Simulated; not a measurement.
# Ba (P6/mmm): relaxation of cell and ions, by script

What cell does Ba (P6/mmm) relax to? The task is a relaxation of cell and ions, for Ba (P6/mmm).

Computed with an electronic-structure code through its Python package. Level of theory: DFT PBEsol, plane waves, PAW.

## 1. Starting point

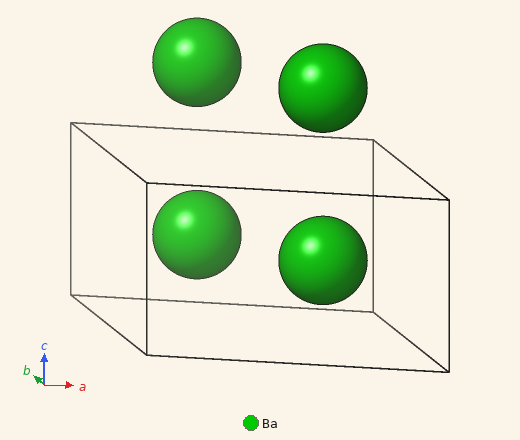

The structure that the script starts from, seen slightly off an axis (barium green). 1×1×2 cells are drawn. Atoms on cell faces are repeated.

No structure file is read: the coordinates are typed or built in the script.

## 2. The code

The input, vcrelax.py:

```python
"""Cell relaxation of Ba."""

from pathlib import Path

import dft as az
from ase import Atoms
from ase.io.cube import read_cube_data
from ase.neighborlist import neighbor_list
from ase.units import Bohr
import numpy as np
from pymatgen.core import Lattice, Structure
from pymatgen.io.ase import AseAtomsAdaptor

FUNCTIONAL = "pbesol"
CUTOFF_EV = 450
MESH = (4, 4, 6)
OCCUPATIONS = "Marzari-Vanderbilt"
TOLERANCE = 1e-08
FMAX = 0.05

def edges_and_angles(cell):
    cell = np.asarray(cell)
    a, b, c = np.linalg.norm(cell, axis=1)
    cosines = cell[1] @ cell[2] / (b * c), cell[0] @ cell[2] / (a * c), cell[0] @ cell[1] / (a * b)
    return (a, b, c, *np.degrees(np.arccos(cosines)))

pmg_structure = Structure(
    Lattice([(6.996067, 0.0, 0.0), (-3.498034, 6.058772, 0.0), (0.0, 0.0, 3.909394)]),
    ["Ba", "Ba"],
    [
        (1 / 3, 2 / 3, 0.5),
        (2 / 3, 1 / 3, 0.5),
    ],
)
cell = az.Crystal.from_ase(AseAtomsAdaptor.get_atoms(pmg_structure))

# a pressure is positive in compression
model = (
    cell.calculation()
    .functional(FUNCTIONAL)
    .basis(CUTOFF_EV)  # cutoff of the orbital basis
    .kpoints(mesh=MESH)
    .occupations(OCCUPATIONS)  # smearing steadies the SCF of a metal
    .scf(tolerance=TOLERANCE)
    .relax(force_tolerance=FMAX, pressure=10)
    .density()  # keep the density on its grid
    .output_files(volumetric_format=["cube", "npy"])
)
steps = []


def collect(event):
    if event["event"] == "relax_step":
        steps.append(event["data"])


res = model.session().plan().execute(on_event=collect)
rep = res.report
print("step   energy (eV)     max comp. (eV/A)   P (GPa)  SCF")
for s in steps:
    print(f"{s['step']:4d} {s['lagrangian_ev']:15.5f} {s['allowed_force_max_ev_ang']:12.4f} {s['pressure_gpa']:10.3f} {s['n_scf']:5d}")

first, last = steps[0], steps[-1]
symbols = [site.symbol for site in res.lattice.sites]
print(f"energy gained {first['lagrangian_ev'] - last['lagrangian_ev']:.4f} eV in {len(steps) - 1} steps")
for label, vectors in (("before", first["cell_ang"]), ("after", res.lattice.cell_ang)):
    print(label, "a b c (A) {:.4f} {:.4f} {:.4f}  angles {:.2f} {:.2f} {:.2f}".format(*edges_and_angles(vectors)), f" V = {abs(np.linalg.det(vectors)):.3f} A^3")
print("final stress xx yy zz (GPa, compression positive):", np.round(np.diag(rep["stress_gpa"]), 3) + 0.0)

final = Atoms(symbols, positions=last["positions_ang"], cell=res.lattice.cell_ang, pbc=True)
i, j, d = neighbor_list("ijd", final, 4.5)
print("neighbours within 1.15 times the shortest distance of each atom (A)")
for atom in range(len(final)):
    near = [m for m in np.argsort(d) if i[m] == atom]
    shell = [m for m in near if d[m] < 1.15 * d[near[0]]]
    print(f"{symbols[atom]}{atom} ({len(shell)}):", ", ".join(f"{symbols[j[m]]} {d[m]:.3f}" for m in shell))

print("atom   start x y z (A)              end x y z (A)")
for symbol, a, b in zip(symbols, first["positions_ang"], last["positions_ang"]):
    print(f"{symbol:3s}", " ".join(f"{v:8.4f}" for v in a), "  ", " ".join(f"{v:8.4f}" for v in b))

energy = rep["free_energy_ev"]
print("Ba: {:.6f} eV = {:.6f} Ry = {:.6f} Ha".format(energy, energy / 13.605693, energy / 27.211386))
print("Fermi level {:.4f} eV, {} k-points, {} symmetry operations".format(rep["fermi_energy_ev"], rep["n_kpoints"], rep["n_symmetry_ops"]))

terms = rep["components"]
print({name: round(terms[name], 3) for name in ("e_kinetic", "e_hartree", "e_xc", "e_local", "e_nonlocal", "e_ewald", "e_paw") if name in terms})

# cube files hold the density in electrons per cubic bohr
folder = Path(res.write_results("cubes"))
print("\n".join((folder / "rho.cube").read_text().splitlines()[: 6 + 2]))
values, cube_atoms = read_cube_data(str(folder / "rho.cube"))
print("electrons from the file:", round(values.mean() * cube_atoms.get_volume() / Bohr ** 3, 3))
```

## 3. What the engine is handed

The engine receives this input:

```yaml
crystal:
  lattice:
    - [6.996067, 0.0, 0.0]
    - [-3.498034, 6.058772, 0.0]
    - [0.0, 0.0, 3.909394]
  atoms:
    - { symbol: Ba, position: [0.3333333333333333, 0.6666666666666666, 0.5] }
    - { symbol: Ba, position: [0.6666666666666666, 0.3333333333333333, 0.5] }
basis:
  ecutwfc: 450.0
kpoints:
  mp_grid:
    grid: [4, 4, 6]
hamiltonian:
  xc: pbesol
scf:
  convergence:
    dr2_threshold: 1.0e-08
  occupations:
    method: cold
relax:
  f_tol: 0.05
  cell:
    p_target: 10.0
output:
  write_density: true
  volumetric_format: [cube, npy]
```

## 4. Launch

The run is started by

```
> python vcrelax.py
```

Output:

```text
DeckWarning: relax.cell: scf.convergence.dr2_threshold = 1e-8 eV is looser than the 2e-10 eV advised for a relaxation that steers and ends on the stress (1e-10 eV for each atom of the cell: 2). What an SCF threshold leaves in a stress goes as its square root, [...]
step   energy (eV)     max comp. (eV/A)   P (GPa)  SCF
   1    -11723.64715       0.0000     -0.046     8
   2    -11723.65477       0.0000     -0.242     8
   3    -11723.67694       0.0000      0.219     8
   4    -11723.54791       0.0000      1.938     7
   5    -11723.40329       0.0000      1.801     7
   6    -11723.08924       0.0000      6.967     6
   7    -11722.74875       0.0000     11.434     6
   8    -11722.86097       0.0000      9.834     5
   9    -11722.84987       0.0000     10.005     4
  10    -11722.84958       0.0000     10.006     3
energy gained -0.7976 eV in 9 steps
before a b c (A) 6.9961 6.9961 3.9094  angles 90.00 90.00 120.00  V = 165.710 A^3
after a b c (A) 5.1436 5.1436 3.0658  angles 90.00 90.00 120.00  V = 70.244 A^3
final stress xx yy zz (GPa, compression positive): [10.014 10.014  9.99 ]
neighbours within 1.15 times the shortest distance of each atom (A)
Ba0 (5): Ba 2.970, Ba 2.970, Ba 2.970, Ba 3.066, Ba 3.066
Ba1 (5): Ba 2.970, Ba 2.970, Ba 2.970, Ba 3.066, Ba 3.066
atom   start x y z (A)              end x y z (A)
Ba   -0.0000   4.0392   1.9547     -0.0000   2.9696   1.5329
Ba    3.4980   2.0196   1.9547      2.5718   1.4848   1.5329
Ba: -11722.849585 eV = -861.613560 Ry = -430.806780 Ha
Fermi level 11.4267 eV, 16 k-points, 24 symmetry operations
{'e_kinetic': 351.373, 'e_hartree': 213.36, 'e_xc': -338.585, 'e_local': -603.959, 'e_nonlocal': 120.018, 'e_ewald': -1182.892, 'e_paw': -10282.466}
dft rho
values in e/bohr^3 (x slowest, z fastest)
    2    0.000000    0.000000    0.000000
   36    0.269999    0.000000    0.000000
   36   -0.134999    0.233826    0.000000
   24    0.000000    0.000000    0.241399
   56   56.000000   -0.000000    5.611815    2.896783
   56   56.000000    4.859974    2.805908    2.896783
electrons from the file: 20.0
```

(Warnings from the package without file and line, shortened.)

Wall time 24 s (1 thread of Arm Neoverse V1, shared host); peak memory 0.52 GiB.

## 5. Size and end state of the run

From the engine's report, whether the script printed it or not:

| item | value |
| --- | --- |
| SCF cycles in all | 62 |
| k-points solved | 16 |
| plane waves | 1529 |
| bands | 14 |
| valence electrons | 20 |
| free energy (eV) | -11722.84958 |
| Fermi level (eV) | 11.427 |
| lowest empty less highest filled level on the mesh, by band count (eV) | -1.212 |
| pressure (GPa; positive when compressed) | 10.01 |

## 6. The relaxation, step by step

Relaxation path:

```csv
step,E - E(step 1) (eV/cell),largest force component (eV/Å),pressure (GPa),volume (Å³)
1,0.0000,0.0000,-0.05,165.71
2,-0.0076,0.0000,-0.24,142.89
3,-0.0298,0.0000,0.22,122.24
4,0.0992,0.0000,1.94,103.86
5,0.2439,0.0000,1.80,88.09
6,0.5579,0.0000,6.97,74.83
7,0.8984,0.0000,11.43,68.74
8,0.7862,0.0000,9.83,70.42
9,0.7973,0.0000,10.00,70.24
10,0.7976,0.0000,10.01,70.24
```

Step 1 is the start. Step 10 repeats the geometry before it on a plane-wave basis chosen anew for that cell, so its energy need not be comparable with the rows above.

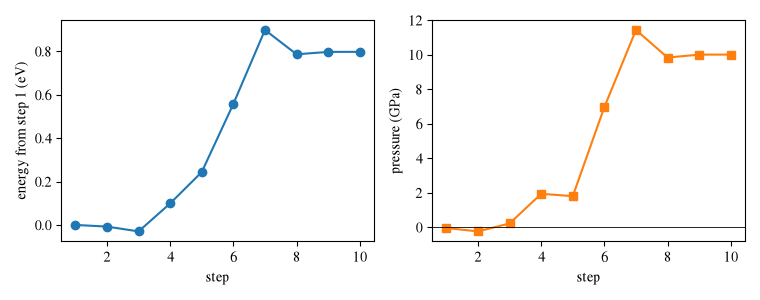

Energy and pressure along the relaxation.

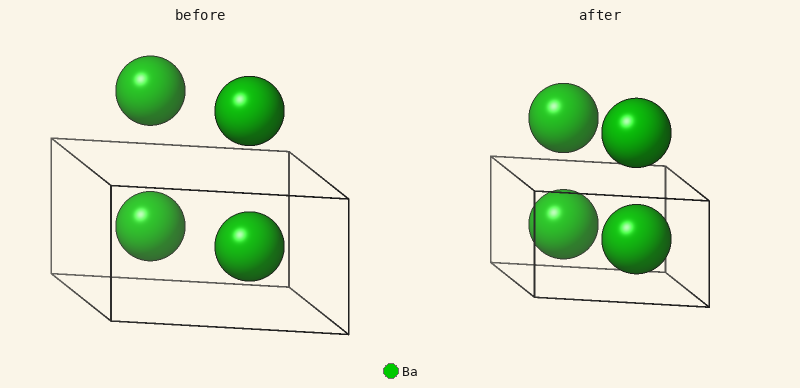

Before and after, at one scale.

«Before» is this run's own start.

|  | before | after | change |
| --- | --- | --- | --- |
| a (Å) | 6.996 | 5.144 | -26.5 % |
| b (Å) | 6.996 | 5.144 | -26.5 % |
| c (Å) | 3.909 | 3.066 | -21.6 % |
| volume (Å³/atom) | 82.85 | 35.12 | -57.6 % |
| shortest distance (Å) | 3.909 | 2.970 | -24.0 % |
| space group (0.01 Å) | P6/mmm | P6/mmm | same |

Forces and stress were held to the start's 24 operations: a distortion of lower symmetry was not tested.

Under a set pressure the enthalpy E + pV is minimised, so E itself may rise.

## 7. Density on the grid

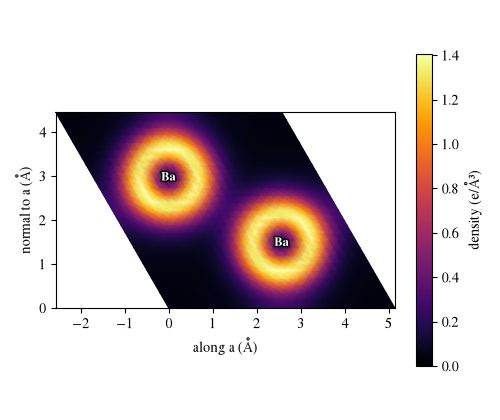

Density in a lattice plane of the grid's cell (edges 5.14 and 5.14 Å, at 0.500 of the third edge), which holds Ba. Only atoms in the plane are labelled. It is the smooth density of the valence electrons, not physical close to the nuclei.

## 8. Results

| quantity | value |
| --- | --- |
| free energy | -11722.8496 eV (-5861.4248 eV/atom) |
| moves of the relaxation | 8 |
| last largest force component | 0.0000 eV/Å |
| relaxed conventional cell | a = 5.144 Å, b = 5.144 Å, c = 3.066 Å, α = 90.00°, β = 90.00°, γ = 120.00° |
| space group at the end | P6/mmm |

Over 8 moves the cell shrank by 57.6 % in volume under the 10 GPa asked, and the space group stayed P6/mmm. Notes:
- Forces vanish by symmetry, so the ions can't move, and the end may be a saddle.
- The energy terms are those on the plane-wave grid, with the one-centre PAW part apart; the terms shown are only some of the summands, so they needn't add up to F.
- Part of the cell is held or a pressure is applied, so the end point needn't be the zero-pressure lattice.
- At a fixed pressure a relaxation lowers the enthalpy F + PV, while F alone can rise.
- For a metal this k-point mesh is coarse: on a finer one energies can move by several to tens of meV an atom and pressures by half a GPa or more, differences at one mesh by less.
- Only differences from the Fermi energy are physical; the zero of the scale is a convention.
- Energies along a relaxation are free energies. Rows at an unchanged volume are solved on a plane-wave basis chosen afresh for that cell, so the energy jumps there and such rows are no steps of the walk.
- These metals are very soft, so angles and axial ratios aren't settled by this mesh and stress tolerance.
- Symmetry holds the cell in this phase, whether or not it is the stable one at this pressure.
- Grid values close to the nuclei reflect the PAW or pseudopotential construction, not the all-electron fields.
- This isn't the structure that Ba takes at ambient conditions. Whether this is the phase that is stable at ambient conditions was not tested.
